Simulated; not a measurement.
# Run report: CH₄S, single-point calculation

- system: CH₄S
- method: RKS PBE-D4/def2-TZVPPD

The geometry is one partner of a complex, in the basis of both. The input adds 2 ghost centres (basis functions without nuclei or electrons, not drawn) at the places of a partner molecule, so the energy is that in the basis of the pair. The geometry comes from this level: PBE0-D4/def2-TZVP.

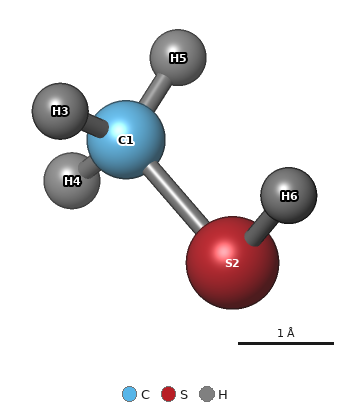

Fig. 1: The structure (ball-and-stick view, seen at a tilt; atoms are numbered from 1 in the order of the input). Bond lengths as drawn: C–H 1.09 Å, C–S 1.81 Å and H–S 1.34 Å.

Input file:
```yaml
crystal:
  periodic: [false, false, false]
  atoms:
    - {symbol: C, position_ang: [-0.515851, 0.464270, -0.985738]}
    - {symbol: S, position_ang: [0.052842, -1.247051, -0.889159]}
    - {symbol: H, position_ang: [-0.245872, 1.023845, -0.091149]}
    - {symbol: H, position_ang: [-1.602805, 0.419341, -1.054952]}
    - {symbol: H, position_ang: [-0.132091, 0.961719, -1.875468]}
    - {symbol: H, position_ang: [1.366300, -0.982049, -0.818202]}
basis:
  gaussian:
    orbitals: "def2-TZVPPD.json"
    ghost_atoms:
      - {symbol: N, position_ang: [0.538668, 0.083820, 2.491851]}
      - {symbol: N, position_ang: [0.538810, -0.723894, 3.222717]}
hamiltonian: {xc: pbe, dispersion: d4}
```

Command:
```bash
dft run in.yaml --threads 4 --pin off --events-out ev --progress --plain --max-ram 9574MiB
```

The program's output:
```
Functional definition: PBE
  name "PBE"
  cite "Perdew, Burke & Ernzerhof, Phys. Rev. Lett. 77, 3865 (1996) doi:10.1103/PhysRevLett.77.3865"
  parent pbe
  parameter kappa = 0.804
  parameter beta = 0.06672455060314922
  exchange = pbe_x(kappa = kappa, mu = beta*pi^2/3)
  correlation = pbe_c(beta = beta)
1082 factors; their error is unknown
mean field evaluation 1: about -11925.4151 eV, gradient 5.4e1 eV
mean field evaluation 2: about -11914.2088 eV, gradient 7.9e1 eV
mean field evaluation 4: about -11932.0877 eV, gradient 4.2e0 eV
mean field evaluation 8: about -11932.1267 eV, gradient 3.6e-2 eV
mean field evaluation 16: about -11932.1023 eV, gradient 8.3e-5 eV
mean field -11932.10228539 eV, -438.4966711188 hartree, gradient 8.3e-5 eV, S^2 0.000000; 0 other end points of the search recorded, 0 dependent functions left out
reference -11932.10234125 eV, -438.4966731713 hartree; 13, 13 occupied and 217, 217 virtual orbitals, 1082 factors
Total energy: -11932.17083460 eV, -438.4991902557 hartree
```

Key numbers:

```csv
quantity,value
outcome,converged
total energy,−11932.1708 eV
mean-field energy,−11932.1023 eV
dispersion energy,−0.0685 eV
SCF solution under orbital rotations,stable
hardware,"4 threads of Intel Xeon @ 2.50GHz, 31 GiB of memory available, shared host"
wall time,1.5 s (CPU time 5.2 s)
peak memory,0.48 GiB
```
